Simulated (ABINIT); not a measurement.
# Phonon dispersion of Rh by LDA and PBEsol

Rhodium (Rh), cubic, space group Fm3̄m (No. 225). Each set was computed in ABINIT at the lattice constants that its functional gives at zero pressure. Both runs share their settings: phonons by linear response on a 4 × 4 × 4 mesh of wavevectors (a plane-wave cutoff of 1088 eV and 12 × 12 × 12 k-points).

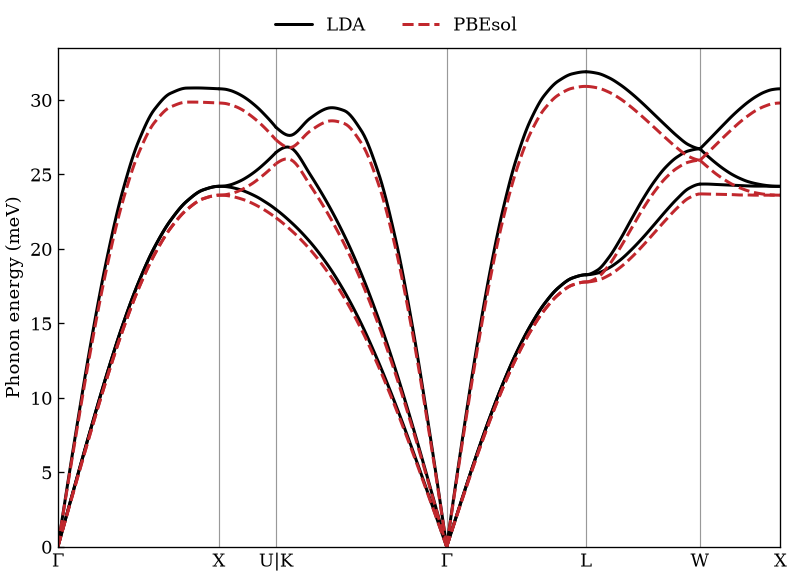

| functional | lattice constants | highest frequency on the path |
| --- | --- | --- |
| LDA | a = 3.757 Å | 31.9 meV |
| PBEsol | a = 3.783 Å | 30.9 meV |

LDA has the smaller cell and the higher top frequency, PBEsol the larger cell and the lower: 2.1 % more volume goes with a top frequency 3.1 % lower. At X the lowest branch lies at 24.2 meV (LDA) and 23.6 meV (PBEsol).

Wall times in the study that this comes from, which may hold more runs than are used here (ABINIT, Rh, 1 atom, k-mesh 12×12×12, cutoff 40 Ha), on shared hosts:

| run | level | q-mesh | hardware | wall time |
| --- | --- | --- | --- | --- |
| single point | LDA | – | 8 MPI ranks of Arm Neoverse V2 | 5.8 s |
| phonons by linear response | LDA | 4×4×4 | 8 MPI ranks of Arm Neoverse V2 | 22 min |
| phonon dispersion | LDA | 4×4×4 | 1 thread of Arm Neoverse V2 | 0.59 s |
| single point | PBEsol | – | 4 MPI ranks of Arm Neoverse V1 | 13 s |
| phonons by linear response | PBEsol | 4×4×4 | 4 MPI ranks of Arm Neoverse V1 | 55 min |
| phonon dispersion | PBEsol | 4×4×4 | 1 thread of Arm Neoverse V1 | 0.52 s |

Each time is that of one step. Some steps read the files of earlier runs, which need not all be listed here.
